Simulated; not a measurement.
## Single-point calculation, with input and output: Cs

System: Cs (C2/m, 1 atom in the cell).
Method: DFT PBEsol, scalar-relativistic, plane waves, PAW, no spin polarisation.

The structure derives from a Materials Project entry.

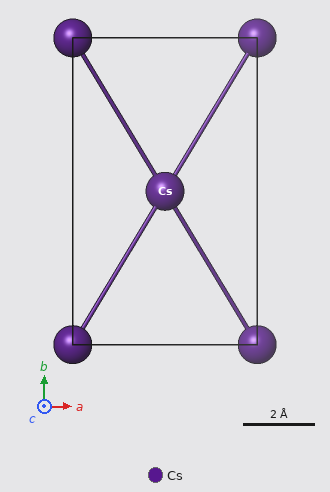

The structure as given in the input (ball-and-stick view of the cell 2 times as large as that of the calculation, set on its symmetry axes, along the c axis). Near neighbours in the crystal (not all of them lie inside the picture): Cs has 8 Cs at 5.11 to 5.61 Å.

**Input**
```yaml
crystal:
  lattice:
    - [3.019011, -4.338132, 0.0]
    - [3.019011, 4.338132, 0.0]
    - [-2.574936, 0.0, 4.413887]
  atoms:
    - { symbol: Cs, position: [0.0, 0.0, 0.5] }
basis:
  ecutwfc: 420
  fft_grid_basis: typed
kpoints:
  mp_grid: { grid: [8, 8, 8] }
hamiltonian:
  xc: pbesol
scf:
  occupations: { method: gaussian, width: 0.05 }
output:
  forces: true
  stress: true
  eigenvalues: true
  bader: true
  write_density: true
  volumetric_format: npy
```

Hardware: 1 thread of Intel Xeon @ 2.50GHz (Skylake/Cascade Lake), 16 GiB of memory available, shared host.

Run as:
```bash
dft run input.yaml --threads 1 --pin off --max-ram 2560MiB --backend cpu --events-out ev --progress --plain --runs-dir out
```

**Log**
```
Engine: dft, x86_64-unknown-linux-gnu
Pseudopotentials: kind: paw
Pseudopotential: Cs, paw, valence charge 9, recommended cutoff 420 eV (normal), Cs.paw
Functional definition: PBEsol
  exchange = pbesol_x
  correlation = pbesol_c
Crystal: 1 atoms, lattice volume = 115.616 Å³
Basis set: ecut = 420 eV, 2261 PW (Γ), exchange–correlation on 72×72×72 points (8 copies of the dense FFT grid, shifted against one another)
Bands: 9, of which v1, the nominal top of the filled ones, is band 5 counted from 1 (4 counted from 0)
Symmetry: 4 space group operations
Space group: C2/m (ITA 12), of the structure as read, at distance tolerance 4.9e-5 Å
k-points: 150 of 512
Non-local potential: Cs, projectors of the file, l = 0: 3, l = 1: 2, l = 2: 2, l = 3: 2
PAW form: soft (Blöchl's): semilocal exchange-correlation on the pseudo side does not see the compensation charge
PAW frozen core: Cs, regenerated for the run's functional, and the local potential with it (the file was generated under x = pbe(κ = 0.804, μ = 0.2195149727645171), c = pbe(β = 0.06672455060314922))
PAW one-centre angular grid: Cs, 194 points (default); XC on 64 Gauss nodes
Initial density: superposition of atomic densities (neutral atoms: chi_scale 0, normalization atom), corrected by the library's trained network
Initial wavefunctions: pseudopotential atomic-orbital guess
Functional: x = pbesol(κ = 0.804, μ = 0.12345679012345678), c = pbesol(β = 0.046)
SCF iter   1: F=—  HF=-5585.784731 eV  |F-HF|=—  |Δ(HF+E_count)|=         —  Δρ=5.49e-4  dr2=5.12e-4  ethr=1.77e-3  ⟨swp⟩=6.0  Hψ=11501  notcnv=0
preconditioner: auto → Kerker (q_TF=auto, 1.783 Å⁻¹)  [metal: Δε(μ)=0.019 eV  Ē_g=2.668 eV  σ=0.050 eV  W_gap=0.22  n_scr=12 (ndim 8)  ℏωp=3.5 eV  f_vac=0.000  D(μ)=1.50/eV (n_scr^D=12)]
SCF iter   2: F=—  HF=-5585.785110 eV  |F-HF|=—  |Δ(HF+E_count)|=   3.79e-4  Δρ=3.59e-4  dr2=3.03e-4  ethr=5.69e-6  ⟨swp⟩=2.0  Hψ=3312  notcnv=0
SCF iter   3: F=—  HF=-5585.785194 eV  |F-HF|=—  |Δ(HF+E_count)|=   8.39e-5  Δρ=1.35e-4  dr2=4.48e-5  ethr=3.36e-6  ⟨swp⟩=2.8  Hψ=1960  notcnv=0
SCF iter   4: F=—  HF=-5585.785201 eV  |F-HF|=—  |Δ(HF+E_count)|=   7.69e-6  Δρ=6.32e-5  dr2=1.26e-5  ethr=4.98e-7  ⟨swp⟩=2.0  Hψ=1938  notcnv=0
SCF iter   5: F=—  HF=-5585.785203 eV  |F-HF|=—  |Δ(HF+E_count)|=   2.01e-6  Δρ=1.55e-5  dr2=2.90e-7  ethr=1.40e-7  ⟨swp⟩=2.4  Hψ=1905  notcnv=0
SCF iter   6: F=-5585.785204 eV  HF=-5585.785204 eV  |F-HF|=3.24e-9  |Δ(HF+E_count)|=   2.73e-7  Δρ=2.82e-6  dr2=1.74e-8  ethr=1.11e-9  ⟨swp⟩=6.7  Hψ=7067  notcnv=0
SCF 1 converged in 6 iterations: F = -5585.785204 eV  dr2 = 1.74e-8
  greatest PAW one-centre occupation: 0.930 electrons in one spin orbital (limit 2), on the Cs atom at site 0 (counted from 0), in its partial waves of l = 0
```

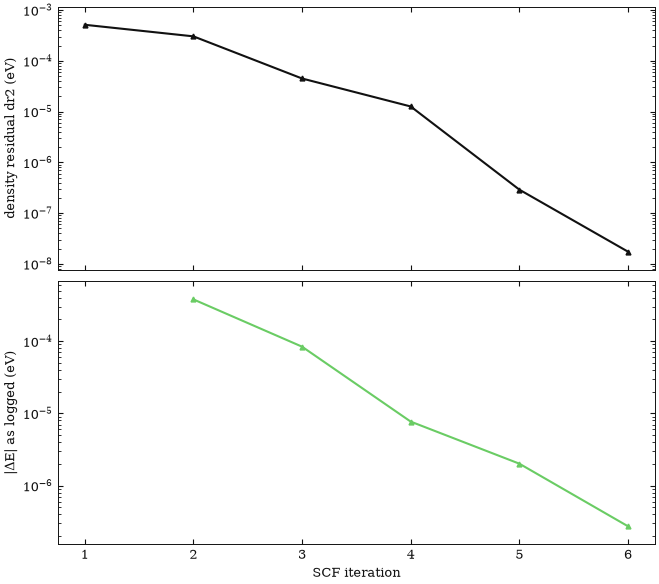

Convergence of the self-consistent field: density residual dr2 and size of the energy change against the SCF iteration. The residual falls at every step.

```
SCF converged after 6 iterations
Free energy (F): -5585.785204 eV
Harris-Foulkes:  -5585.785204 eV  (|F-HF|=3.24e-9)
Internal energy: -5585.783351 eV  (E = F + TS)
E sigma→0 (E₀):  -5585.784277 eV
Entropy (-TS):   -0.001853 eV (-1.853 meV/atom)
Fermi energy:    2.140861 eV
--- Per-component energies (eV) ---
  E_band       = -92.959589
  E_kinetic    = 140.838214
  E_local      = -396.559596  (includes V_loc(G=0)·N_el)
  E_nonlocal   = 31.276448
  E_hartree    = 138.739422
  E_xc         = -171.211537
  E_vxc        = -124.151856  (∫ρ·V_xc dr)
  E_paw        = -4983.572562  (= ΣΔE_a)
  E_vpaw       = -21.843634  (= ΣTr[D̂ρ^β])
  E_aug_tail   = -0.000001  (compensation charges beyond the density's cutoff)
  E_ewald      = -345.437898
  E_core_change = 0.144160  (= ΣΔE_core)
  E_smearing   = -0.001853  (= −TS)
  E_closure    = -0.000000  (closes the sum)
  Σ components = -5585.785204   (vs F -5585.785204, Δ=0.00e0)
--- Forces (eV/Å), atoms counted from 1 ---
  atom   1  Cs     0.00000000     0.00000000     0.00000000
  max |Σ_I F_I| component: 0.00e0 eV/Å
--- Stress (GPa, compression-positive) ---
       -0.100161       0.000000      -0.064255
        0.000000      -0.099648       0.000000
       -0.064255       0.000000      -0.129390
  P = ⅓ Tr σ = -0.1097 GPa (-1.097 kbar)
--- Band table (eV; the first three rows and the last of 150) ---
  k-point 0: bands = ["-21.7346", "-8.4596", "-8.4487", "-8.4382", "0.4489", "4.3759", "4.5334", "4.8349", "5.4708"]
  k-point 1: bands = ["-21.7335", "-8.4710", "-8.4544", "-8.4482", "0.6140", "4.2813", "4.4120", "4.9253", "5.2642"]
  k-point 2: bands = ["-21.7311", "-8.5220", "-8.4689", "-8.4471", "1.0723", "3.7994", "4.1563", "5.2998", "5.3525"]
  k-point 149: bands = ["-21.7219", "-8.5737", "-8.5530", "-8.5210", "2.7626", "2.8293", "5.0007", "5.0434", "5.2922"]
--- Bader charges: 1 site ---
  site symbol  charge [e]  shift [e]
     0     Cs      0.0000     0.0000
  estimated error of the sums over rays = 5.2e-7 e
```

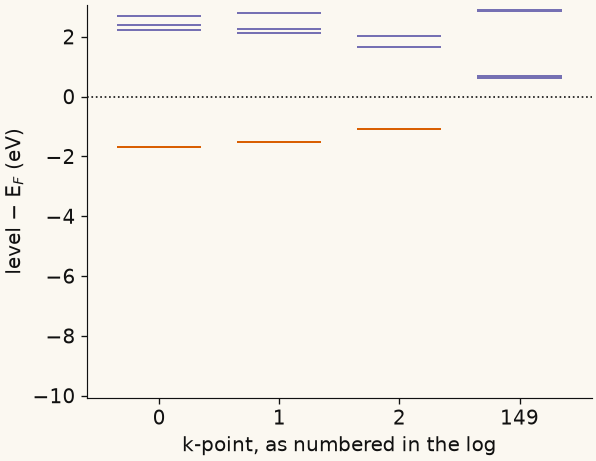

Kohn–Sham levels near the Fermi level (dotted) at the few k-points that the log prints; levels within 0.02 eV of each other stand side by side. The system is metallic on the full mesh.

**Results in brief**

```csv
quantity,value
outcome,converged
space group (tolerance 0.01 Å),C2/m (12)
electrons treated,9
free energy,−5585.7852 eV
Fermi energy,2.141 eV
gap on the k-point mesh,none (metallic)
pressure,−0.11 GPa
largest force (length of the vector),under 0.001 eV/Å
wall time,14 s
peak memory,0.51 GiB
```
